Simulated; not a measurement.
# Which transitions make the dielectric constant of AlAs?

AlAs (space group F4̄3m, No. 216); a = 5.661 Å. The program computed the response with LDA, for independent particles, on a mesh of 8 × 8 × 8 k-points, with Gaussian lines of 0.17 eV full width.

By the Kramers–Kronig relation, ε₂ at all energies fixes ε₁ at zero, which with the ions held still is ε∞.

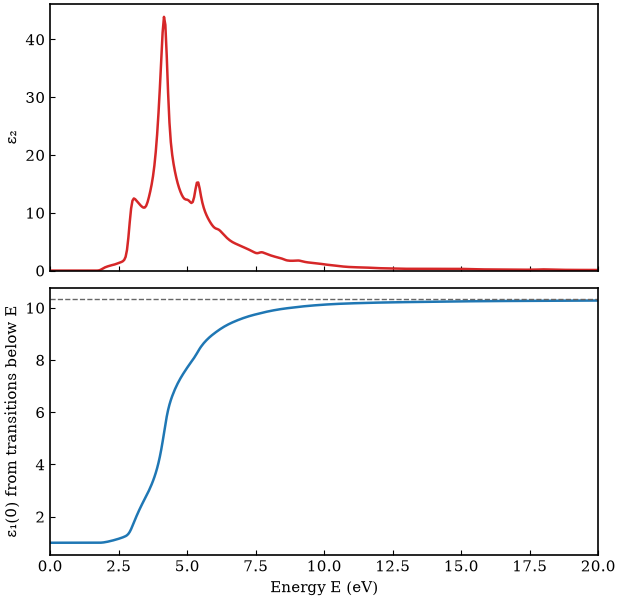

The lower curve adds up the transitions by ε₁(0) = 1 + (2/π) ∫ ε₂(E)/E dE, from zero to the energy on the axis. The dashed line marks where the run's own curve of ε₁ starts, 10.33. Half of what exceeds 1 is reached at 4.2 eV; transitions above 8 eV add 0.45. The integral ends at 10.28, within one per cent of that line. Weighted with E instead of 1/E, the same integral counts electrons: up to 20 eV it comes to 7.5 electrons for each AlAs.

Without local fields ε∞ as a rule comes out larger than with them. Excitons are missing, so measured absorption is stronger near its onset. LDA as a rule gives too small a gap, and with it too large a dielectric constant.

The run (SCF and optical response, LDA, AlAs, 2 atoms, k-mesh 7×7×7, cutoff 420 eV, dense mesh 8×8×8) took 2.5 s on 4 threads of Intel Xeon 6975P-C (Granite Rapids), shared host.
